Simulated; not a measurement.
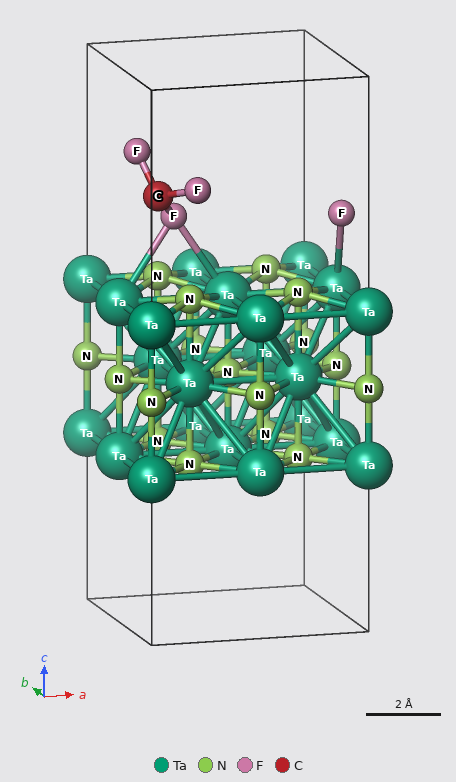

Figure 1. The starting structure (ball-and-stick view of the cell of the calculation, with the vacuum cut short, seen slightly off an axis).

# Geometry relaxation of Ta$_{12}$CN$_{12}$F$_{4}$ (part 1 of 3)

- system: Ta$_{12}$CN$_{12}$F$_{4}$ (slab, 29 atoms in the cell)
- method: DFT PBE+D3(BJ), scalar-relativistic, plane waves, PAW, no spin polarisation

The structure derives from an entry of the Crystallography Open Database. The input holds or restrains some coordinates. It belongs to a series of runs on one base structure; here: 1 CF4 a cell, tilted, over a hollow N-N site.

Input:
```yaml
crystal:
  lattice:
    - [6.2014901195, 0.0, 0.0]
    - [0.0, 6.2014901195, 0.0]
    - [0.0, 0.0, 24.326515717]
  atoms:
    - { symbol: Ta, position: [0.5, 0.5, 0.3288592617] }
    - { symbol: Ta, position: [0.5, 0.0, 0.3288592617] }
    - { symbol: Ta, position: [0.0, 0.5, 0.3288592617] }
    - { symbol: Ta, position: [0.0, 0.0, 0.3288592617] }
    - { symbol: "N", position: [0.25, 0.25, 0.3288592617] }
    - { symbol: "N", position: [0.25, 0.75, 0.3288592617] }
    - { symbol: "N", position: [0.75, 0.25, 0.3288592617] }
    - { symbol: "N", position: [0.75, 0.75, 0.3288592617] }
    - { symbol: Ta, position: [0.75, 0.75, 0.4218494978] }
    - { symbol: Ta, position: [0.75, 0.25, 0.4218494978] }
    - { symbol: Ta, position: [0.25, 0.75, 0.4218494978] }
    - { symbol: Ta, position: [0.25, 0.25, 0.4218494978] }
    - { symbol: "N", position: [0.5, 0.5, 0.4174537597] }
    - { symbol: "N", position: [0.5, 0.0, 0.4174537597] }
    - { symbol: "N", position: [0.0, 0.5, 0.4174537597] }
    - { symbol: "N", position: [0.0, 0.0, 0.4174537597] }
    - { symbol: Ta, position: [0.0, 0.0, 0.5061151717] }
    - { symbol: Ta, position: [0.0, 0.5, 0.5061151717] }
    - { symbol: Ta, position: [0.5, 0.0, 0.5061151717] }
    - { symbol: Ta, position: [0.5, 0.5, 0.5061151717] }
    - { symbol: "N", position: [0.75, 0.75, 0.5190331521] }
    - { symbol: "N", position: [0.75, 0.25, 0.5190331521] }
    - { symbol: "N", position: [0.25, 0.75, 0.5190331521] }
    - { symbol: "N", position: [0.25, 0.25, 0.5190331521] }
    - { symbol: F, position: [0.0690547048, 0.4600969223, 0.6810538889] }
    - { symbol: C, position: [0.1362070434, 0.3569805248, 0.6337187089] }
    - { symbol: F, position: [0.2671971437, 0.1850078592, 0.6474321401] }
    - { symbol: F, position: [-0.0414125545, 0.2827830185, 0.6051326176] }
    - { symbol: F, position: [0.25, 0.5, 0.6012479675] }
basis:
  ecutwfc: 420
kpoints:
  mp_grid: { grid: [3, 3, 1] }
hamiltonian:
  xc: pbe
  dispersion: d3bj
scf:
  occupations: { method: gaussian, width: 0.1 }
output:
  forces: true
  eigenvalues: true
  write_density: true
  write_potential: true
  elf: true
  volumetric_format: npy
relax:
  adjacent_minimum: "off"
  f_tol: 0.04
  max_steps: 100
  constraints: [{ sites: [0, 1, 2, 3, 4, 5, 6, 7] }]
efield:
  axis: 3
  dipole_correction: true
  ramp_width: 0.04
```

Hardware: 4 threads of AMD EPYC (Zen 4), 16 GiB of memory available, shared host.

Launched with:
```bash
dft run input.yaml --threads 4 --pin off --max-ram 12288MiB --backend cpu --events-out ev --progress --plain --runs-dir out
```

Log:
```
Engine: dft, x86_64-unknown-linux-gnu
Pseudopotentials: kind: paw
Pseudopotential: Ta, paw, valence charge 13, recommended cutoff 420 eV (normal), Ta.paw
Pseudopotential: N, paw, valence charge 5, recommended cutoff 420 eV (normal), N.paw
Pseudopotential: F, paw, valence charge 7, recommended cutoff 420 eV (normal), F.paw
Pseudopotential: C, paw, valence charge 4, recommended cutoff 420 eV (normal), C.paw
Functional definition: PBE
  parameter kappa = 0.804
  parameter beta = 0.06672455060314922
  exchange = pbe_x(kappa = kappa, mu = beta*pi^2/3)
  correlation = pbe_c(beta = beta)
Crystal: 29 atoms, lattice volume = 935.561 Å³
Basis set: ecut = 420 eV, 18293 PW (Γ), exchange–correlation on 90×90×360 points (8 copies of the dense FFT grid, shifted against one another)
Bands: 153, of which v1, the nominal top of the filled ones, is band 124 counted from 1 (123 counted from 0)
Symmetry: 1 space group operations
Space group: P1 (ITA 1), of the structure as read, at distance tolerance 9.8e-5 Å
k-points: 5 of 9 (time reversal used)
Non-local potential: Ta, projectors of the file, l = 0: 3, l = 1: 2, l = 2: 2, l = 3: 1
Non-local potential: N, projectors of the file, l = 0: 2, l = 1: 2, l = 2: 1
Non-local potential: F, projectors of the file, l = 0: 2, l = 1: 2, l = 2: 1
Non-local potential: C, projectors of the file, l = 0: 2, l = 1: 2, l = 2: 1
PAW form: soft (Blöchl's): semilocal exchange-correlation on the pseudo side does not see the compensation charge
PAW one-centre angular grid: Ta, 590 points (default); XC on 64 Gauss nodes
PAW one-centre angular grid: N, 110 points (default); XC on 64 Gauss nodes
PAW one-centre angular grid: F, 110 points (default); XC on 64 Gauss nodes
PAW one-centre angular grid: C, 110 points (default); XC on 64 Gauss nodes
Initial density: superposition of atomic densities (neutral atoms: chi_scale 0, normalization atom), corrected by the library's trained network
Initial wavefunctions: pseudopotential atomic-orbital guess
Functional: x = pbe(κ = 0.804, μ = 0.2195149727645171), c = pbe(β = 0.06672455060314922)
SCF iter   1: F=—  HF=-127297.993212 eV  |F-HF|=—  |Δ(HF+E_count)|=         —  Δρ=8.24e-3  dr2=6.94e0  ethr=1.77e-3  p=-0.020 e·Å  D=-3.82e-3 V/Å  ΔV_dip=0.09 eV  dr2_dipole=1.17e0  V_vac-E_F(+/−)=3.74/3.65 eV  ⟨swp⟩=8.8  Hψ=4056  notcnv=0
efield: sawtooth ramp at fractional position 0.9850 (placed from the atoms, in the widest stretch of the axis that holds none; the zero of the levels goes with the place), width 0.0400; the density the first Hamiltonian is built on has a dipole p = -0.020 e·Å; the dipole correction subtracts the counter field D = -3.82e-3 V/Å, which shifts the + side's vacuum level by +0.09 eV against the − side's; the planar-averaged density in the ramp window peaks in size at 2.9e-5 e/Å³
preconditioner: auto → LDOS  [metal: Δε(μ)=0.006 eV  Ē_g=9.436 eV  σ=0.100 eV  W_gap=0.04  n_scr=156 (ndim 8)  ℏωp=14.6 eV  f_vac=0.607  D(μ)=18.84/eV (n_scr^D=102)  β→1.0]
SCF iter   2: F=—  HF=-127297.703981 eV  |F-HF|=—  |Δ(HF+E_count)|=   2.89e-1  Δρ=3.80e-3  dr2=5.21e-1  ethr=1.77e-3  p=0.242 e·Å  D=4.69e-2 V/Å  ΔV_dip=-1.14 eV  dr2_dipole=9.63e-2  V_vac-E_F(+/−)=2.63/3.77 eV  ⟨swp⟩=2.0  Hψ=1165  notcnv=0  defer=51
SCF iter   3: F=—  HF=-127297.721471 eV  |F-HF|=—  |Δ(HF+E_count)|=   1.75e-2  Δρ=4.73e-3  dr2=2.55e-1  ethr=2.10e-4  p=0.231 e·Å  D=4.46e-2 V/Å  ΔV_dip=-1.09 eV  dr2_dipole=1.69e-2  V_vac-E_F(+/−)=2.68/3.77 eV  ⟨swp⟩=2.6  Hψ=1105  notcnv=0  defer=75
SCF iter   4: F=—  HF=-127297.677096 eV  |F-HF|=—  |Δ(HF+E_count)|=   4.44e-2  Δρ=1.69e-3  dr2=3.38e-2  ethr=1.03e-4  p=0.244 e·Å  D=4.72e-2 V/Å  ΔV_dip=-1.15 eV  dr2_dipole=1.72e-3  V_vac-E_F(+/−)=2.64/3.79 eV  ⟨swp⟩=3.0  Hψ=1322  notcnv=0  defer=72
SCF iter   5: F=—  HF=-127297.672069 eV  |F-HF|=—  |Δ(HF+E_count)|=   5.03e-3  Δρ=3.90e-4  dr2=3.25e-3  ethr=1.36e-5  p=0.247 e·Å  D=4.78e-2 V/Å  ΔV_dip=-1.16 eV  dr2_dipole=3.24e-5  V_vac-E_F(+/−)=2.64/3.80 eV  ⟨swp⟩=2.6  Hψ=969  notcnv=0  defer=72
SCF iter   6: F=—  HF=-127297.672037 eV  |F-HF|=—  |Δ(HF+E_count)|=   3.21e-5  Δρ=2.50e-4  dr2=7.43e-4  ethr=1.31e-6  p=0.243 e·Å  D=4.69e-2 V/Å  ΔV_dip=-1.14 eV  dr2_dipole=4.84e-5  V_vac-E_F(+/−)=2.67/3.81 eV  ⟨swp⟩=2.2  Hψ=1067  notcnv=0  defer=72
SCF iter   7: F=—  HF=-127297.671953 eV  |F-HF|=—  |Δ(HF+E_count)|=   8.45e-5  Δρ=8.25e-5  dr2=1.11e-4  ethr=3.00e-7  p=0.243 e·Å  D=4.70e-2 V/Å  ΔV_dip=-1.14 eV  dr2_dipole=7.34e-6  V_vac-E_F(+/−)=2.67/3.82 eV  ⟨swp⟩=3.0  Hψ=1157  notcnv=0  defer=70
SCF iter   8: F=-127297.671954 eV  HF=-127297.671969 eV  |F-HF|=1.54e-5  |Δ(HF+E_count)|=   1.64e-5  Δρ=4.43e-5  dr2=2.35e-5  ethr=1.61e-8  p=0.244 e·Å  D=4.73e-2 V/Å  ΔV_dip=-1.15 eV  dr2_dipole=1.89e-7  V_vac-E_F(+/−)=2.67/3.82 eV  ⟨swp⟩=32.2  Hψ=9572  notcnv=0
SCF 1 converged in 8 iterations: F = -127297.671954 eV  dr2 = 2.35e-5
  greatest PAW one-centre occupation: 0.999 electrons in one spin orbital (limit 2), on the Ta atom at site 10 (counted from 0), in its partial waves of l = 0
relax step   1: F+E_penalty+E_count = -127297.67195386 eV  Δ(F+E_penalty+E_count) = +0.000e0 eV  max|allowed force component| = 2.289e0 eV/Å  Δτ_max = 0.0000 Å  (8 SCF iters, dr2 threshold 4.00e-5 eV, accepted)
Initial density: handed on by an earlier stage of this run
Initial wavefunctions: those handed on with the density
iter 1 solved again at ethr=1.95e-4 eV; its pass at ethr=3.10e-3 eV (dr2=4.84e-1 eV) is discarded
SCF iter   1: F=—  HF=-127298.292229 eV  |F-HF|=—  |Δ(HF+E_count)|=         —  Δρ=1.60e-2  dr2=4.88e-1  ethr=1.95e-4  p=0.244 e·Å  D=4.73e-2 V/Å  ΔV_dip=-1.15 eV  dr2_dipole=4.90e-4  V_vac-E_F(+/−)=2.68/3.83 eV  ⟨swp⟩=1.8  Hψ=2896  notcnv=0  defer=40
efield: sawtooth ramp at fractional position 0.9850 (handed on by an earlier solve), width 0.0400; the density the first Hamiltonian is built on has a dipole p = 0.244 e·Å; the dipole correction subtracts the counter field D = 4.73e-2 V/Å, which shifts the + side's vacuum level by -1.15 eV against the − side's; the planar-averaged density in the ramp window peaks in size at 1.9e-6 e/Å³
preconditioner: auto → LDOS  [metal: Δε(μ)=0.005 eV  Ē_g=9.610 eV  σ=0.100 eV  W_gap=0.03  n_scr=156 (ndim 8)  ℏωp=14.6 eV  f_vac=0.602  D(μ)=23.97/eV (n_scr^D=148)  β→1.0]
SCF iter   2: F=—  HF=-127298.338608 eV  |F-HF|=—  |Δ(HF+E_count)|=   4.64e-2  Δρ=5.63e-3  dr2=1.66e-1  ethr=1.95e-4  p=0.268 e·Å  D=5.18e-2 V/Å  ΔV_dip=-1.26 eV  dr2_dipole=4.64e-3  V_vac-E_F(+/−)=2.57/3.84 eV  ⟨swp⟩=3.0  Hψ=1181  notcnv=0  defer=40
SCF iter   3: F=—  HF=-127298.300069 eV  |F-HF|=—  |Δ(HF+E_count)|=   3.85e-2  Δρ=2.87e-3  dr2=5.12e-2  ethr=6.70e-5  p=0.222 e·Å  D=4.29e-2 V/Å  ΔV_dip=-1.04 eV  dr2_dipole=2.77e-4  V_vac-E_F(+/−)=2.79/3.83 eV  ⟨swp⟩=3.0  Hψ=1271  notcnv=0  defer=40
SCF iter   4: F=—  HF=-127298.287280 eV  |F-HF|=—  |Δ(HF+E_count)|=   1.28e-2  Δρ=5.25e-4  dr2=3.69e-3  ethr=2.07e-5  p=0.238 e·Å  D=4.60e-2 V/Å  ΔV_dip=-1.12 eV  dr2_dipole=3.50e-5  V_vac-E_F(+/−)=2.71/3.83 eV  ⟨swp⟩=3.0  Hψ=1181  notcnv=0  defer=46
SCF iter   5: F=—  HF=-127298.286908 eV  |F-HF|=—  |Δ(HF+E_count)|=   3.71e-4  Δρ=2.40e-4  dr2=1.20e-3  ethr=1.49e-6  p=0.238 e·Å  D=4.60e-2 V/Å  ΔV_dip=-1.12 eV  dr2_dipole=4.31e-5  V_vac-E_F(+/−)=2.71/3.83 eV  ⟨swp⟩=2.2  Hψ=1160  notcnv=0  defer=48
SCF iter   6: F=—  HF=-127298.286849 eV  |F-HF|=—  |Δ(HF+E_count)|=   5.97e-5  Δρ=1.58e-4  dr2=4.31e-4  ethr=4.82e-7  p=0.237 e·Å  D=4.59e-2 V/Å  ΔV_dip=-1.12 eV  dr2_dipole=2.29e-5  V_vac-E_F(+/−)=2.72/3.83 eV  ⟨swp⟩=3.0  Hψ=1090  notcnv=0  defer=48
SCF iter   7: F=-127298.286761 eV  HF=-127298.286808 eV  |F-HF|=4.72e-5  |Δ(HF+E_count)|=   4.03e-5  Δρ=4.30e-5  dr2=5.40e-5  ethr=4.03e-8  p=0.237 e·Å  D=4.58e-2 V/Å  ΔV_dip=-1.11 eV  dr2_dipole=5.43e-6  V_vac-E_F(+/−)=2.72/3.83 eV  ⟨swp⟩=28.2  Hψ=9387  notcnv=0
SCF 2 converged in 7 iterations: F = -127298.286761 eV  dr2 = 5.40e-5
  greatest PAW one-centre occupation: 0.999 electrons in one spin orbital (limit 2), on the Ta atom at site 8 (counted from 0), in its partial waves of l = 0
relax step   2: F+E_penalty+E_count = -127298.28676132 eV  Δ(F+E_penalty+E_count) = -6.148e-1 eV  max|allowed force component| = 9.692e-1 eV/Å  Δτ_max = 0.1944 Å  (7 SCF iters, dr2 threshold 1.00e-4 eV, accepted)
[... from here on the SCF iterations and repeated set-up lines of each step are left out, up to the last step ...]
SCF 3 converged in 7 iterations: F = -127298.556102 eV  dr2 = 1.58e-5
relax step   3: F+E_penalty+E_count = -127298.55610244 eV  Δ(F+E_penalty+E_count) = -2.693e-1 eV  max|allowed force component| = 3.867e-1 eV/Å  Δτ_max = 0.1948 Å  (7 SCF iters, dr2 threshold 5.87e-5 eV, accepted)
SCF 4 converged in 8 iterations: F = -127298.785175 eV  dr2 = 8.00e-6
relax step   4: F+E_penalty+E_count = -127298.78517451 eV  Δ(F+E_penalty+E_count) = -2.291e-1 eV  max|allowed force component| = 4.535e-1 eV/Å  Δτ_max = 0.2000 Å  (8 SCF iters, dr2 threshold 2.38e-5 eV, accepted)
SCF 5 converged in 8 iterations: F = -127298.966527 eV  dr2 = 6.36e-6
relax step   5: F+E_penalty+E_count = -127298.96652651 eV  Δ(F+E_penalty+E_count) = -1.814e-1 eV  max|allowed force component| = 1.029e0 eV/Å  Δτ_max = 0.1968 Å  (8 SCF iters, dr2 threshold 3.27e-5 eV, accepted)
SCF 6 converged in 7 iterations: F = -127298.854754 eV  dr2 = 3.75e-5
relax step   6: F+E_penalty+E_count = -127298.85475367 eV  Δ(F+E_penalty+E_count) = +1.118e-1 eV  max|allowed force component| = 1.715e0 eV/Å  Δτ_max = 0.1939 Å  (7 SCF iters, dr2 threshold 1.00e-4 eV, rejected (line search))
SCF 7 converged in 11 iterations: F = -127299.160354 eV  dr2 = 4.86e-8
relax step   7: F+E_penalty+E_count = -127299.16035442 eV  Δ(F+E_penalty+E_count) = -1.938e-1 eV  max|allowed force component| = 6.114e-1 eV/Å  Δτ_max = 0.0970 Å  (11 SCF iters, accepted)
SCF 8 converged in 6 iterations: F = -127299.253344 eV  dr2 = 2.14e-5
relax step   8: F+E_penalty+E_count = -127299.25334393 eV  Δ(F+E_penalty+E_count) = -9.299e-2 eV  max|allowed force component| = 2.816e-1 eV/Å  Δτ_max = 0.1000 Å  (6 SCF iters, dr2 threshold 1.00e-4 eV, accepted)
SCF 9 converged in 7 iterations: F = -127299.267259 eV  dr2 = 1.17e-5
relax step   9: F+E_penalty+E_count = -127299.26725938 eV  Δ(F+E_penalty+E_count) = -1.392e-2 eV  max|allowed force component| = 6.220e-1 eV/Å  Δτ_max = 0.1313 Å  (7 SCF iters, dr2 threshold 1.68e-5 eV, accepted)
SCF 10 converged in 6 iterations: F = -127299.306365 eV  dr2 = 2.25e-5
relax step  10: F+E_penalty+E_count = -127299.30636495 eV  Δ(F+E_penalty+E_count) = -3.911e-2 eV  max|allowed force component| = 3.630e-1 eV/Å  Δτ_max = 0.0761 Å  (6 SCF iters, dr2 threshold 8.21e-5 eV, accepted)
SCF 11 converged in 6 iterations: F = -127299.336244 eV  dr2 = 6.56e-6
relax step  11: F+E_penalty+E_count = -127299.33624371 eV  Δ(F+E_penalty+E_count) = -2.988e-2 eV  max|allowed force component| = 1.545e-1 eV/Å  Δτ_max = 0.0421 Å  (6 SCF iters, dr2 threshold 4.49e-5 eV, accepted)
SCF 12 converged in 7 iterations: F = -127299.364949 eV  dr2 = 3.36e-6
relax step  12: F+E_penalty+E_count = -127299.36494939 eV  Δ(F+E_penalty+E_count) = -2.871e-2 eV  max|allowed force component| = 2.379e-1 eV/Å  Δτ_max = 0.2000 Å  (7 SCF iters, dr2 threshold 4.32e-6 eV, accepted)
SCF 13 converged in 6 iterations: F = -127299.380033 eV  dr2 = 6.22e-6
relax step  13: F+E_penalty+E_count = -127299.38003256 eV  Δ(F+E_penalty+E_count) = -1.508e-2 eV  max|allowed force component| = 3.344e-1 eV/Å  Δτ_max = 0.1644 Å  (6 SCF iters, dr2 threshold 1.03e-5 eV, accepted)
SCF 14 converged in 5 iterations: F = -127299.388840 eV  dr2 = 1.44e-5
relax step  14: F+E_penalty+E_count = -127299.38883964 eV  Δ(F+E_penalty+E_count) = -8.807e-3 eV  max|allowed force component| = 2.831e-1 eV/Å  Δτ_max = 0.0555 Å  (5 SCF iters, dr2 threshold 1.00e-4 eV, accepted)
SCF 15 converged in 6 iterations: F = -127299.392538 eV  dr2 = 1.24e-6
relax step  15: F+E_penalty+E_count = -127299.39253797 eV  Δ(F+E_penalty+E_count) = -3.698e-3 eV  max|allowed force component| = 1.632e-1 eV/Å  Δτ_max = 0.0721 Å  (6 SCF iters, dr2 threshold 5.75e-5 eV, accepted)
SCF 16 converged in 6 iterations: F = -127299.395448 eV  dr2 = 2.00e-6
relax step  16: F+E_penalty+E_count = -127299.39544779 eV  Δ(F+E_penalty+E_count) = -2.910e-3 eV  max|allowed force component| = 4.178e-2 eV/Å  Δτ_max = 0.0978 Å  (6 SCF iters, dr2 threshold 8.85e-6 eV, accepted)
SCF 17 converged in 8 iterations: F = -127299.398375 eV  dr2 = 3.21e-8
relax step  17: F+E_penalty+E_count = -127299.39837536 eV  Δ(F+E_penalty+E_count) = -2.928e-3 eV  max|allowed force component| = 9.425e-2 eV/Å  Δτ_max = 0.1956 Å  (8 SCF iters, accepted)
SCF 18 converged in 8 iterations: F = -127299.398089 eV  dr2 = 3.04e-8
relax step  18: F+E_penalty+E_count = -127299.39808950 eV  Δ(F+E_penalty+E_count) = +2.859e-4 eV  max|allowed force component| = 2.651e-1 eV/Å  Δτ_max = 0.1756 Å  (8 SCF iters, rejected (line search))
SCF 19 converged in 7 iterations: F = -127299.400120 eV  dr2 = 6.47e-8
relax step  19: F+E_penalty+E_count = -127299.40011968 eV  Δ(F+E_penalty+E_count) = -1.744e-3 eV  max|allowed force component| = 6.463e-2 eV/Å  Δτ_max = 0.0857 Å  (7 SCF iters, accepted)
SCF 20 converged in 6 iterations: F = -127299.401542 eV  dr2 = 1.75e-6
relax step  20: F+E_penalty+E_count = -127299.40154211 eV  Δ(F+E_penalty+E_count) = -1.422e-3 eV  max|allowed force component| = 7.033e-2 eV/Å  Δτ_max = 0.0978 Å  (6 SCF iters, dr2 threshold 1.96e-6 eV, accepted)
SCF 21 converged in 7 iterations: F = -127299.402865 eV  dr2 = 1.14e-7
relax step  21: F+E_penalty+E_count = -127299.40286535 eV  Δ(F+E_penalty+E_count) = -1.323e-3 eV  max|allowed force component| = 1.347e-1 eV/Å  Δτ_max = 0.1458 Å  (7 SCF iters, dr2 threshold 2.33e-6 eV, accepted)
SCF 22 converged in 6 iterations: F = -127299.403512 eV  dr2 = 7.43e-7
relax step  22: F+E_penalty+E_count = -127299.40351245 eV  Δ(F+E_penalty+E_count) = -6.471e-4 eV  max|allowed force component| = 1.339e-1 eV/Å  Δτ_max = 0.0543 Å  (6 SCF iters, dr2 threshold 1.81e-5 eV, accepted)
SCF 23 converged in 6 iterations: F = -127299.404620 eV  dr2 = 2.84e-6
relax step  23: F+E_penalty+E_count = -127299.40462020 eV  Δ(F+E_penalty+E_count) = -1.108e-3 eV  max|allowed force component| = 1.267e-1 eV/Å  Δτ_max = 0.1213 Å  (6 SCF iters, dr2 threshold 1.77e-5 eV, accepted)
SCF 24 converged in 6 iterations: F = -127299.405264 eV  dr2 = 1.95e-6
relax step  24: F+E_penalty+E_count = -127299.40526426 eV  Δ(F+E_penalty+E_count) = -6.441e-4 eV  max|allowed force component| = 1.133e-1 eV/Å  Δτ_max = 0.0860 Å  (6 SCF iters, dr2 threshold 1.44e-5 eV, accepted)
SCF 25 converged in 6 iterations: F = -127299.405777 eV  dr2 = 1.57e-6
relax step  25: F+E_penalty+E_count = -127299.40577713 eV  Δ(F+E_penalty+E_count) = -5.129e-4 eV  max|allowed force component| = 1.042e-1 eV/Å  Δτ_max = 0.0811 Å  (6 SCF iters, dr2 threshold 1.02e-5 eV, accepted)
SCF 26 converged in 6 iterations: F = -127299.406214 eV  dr2 = 1.44e-6
relax step  26: F+E_penalty+E_count = -127299.40621401 eV  Δ(F+E_penalty+E_count) = -4.369e-4 eV  max|allowed force component| = 8.686e-2 eV/Å  Δτ_max = 0.0811 Å  (6 SCF iters, dr2 threshold 8.68e-6 eV, accepted)
SCF 27 converged in 6 iterations: F = -127299.406584 eV  dr2 = 7.84e-7
relax step  27: F+E_penalty+E_count = -127299.40658435 eV  Δ(F+E_penalty+E_count) = -3.703e-4 eV  max|allowed force component| = 5.235e-2 eV/Å  Δτ_max = 0.0721 Å  (6 SCF iters, dr2 threshold 5.24e-6 eV, accepted)
```

Timing: the PBE+D3(BJ) relaxation behind this (29 atoms in its input) took 8.4 min (wall time) on 4 threads of AMD EPYC 9R14 (Zen 4). The machine was shared, and the program was a development build.
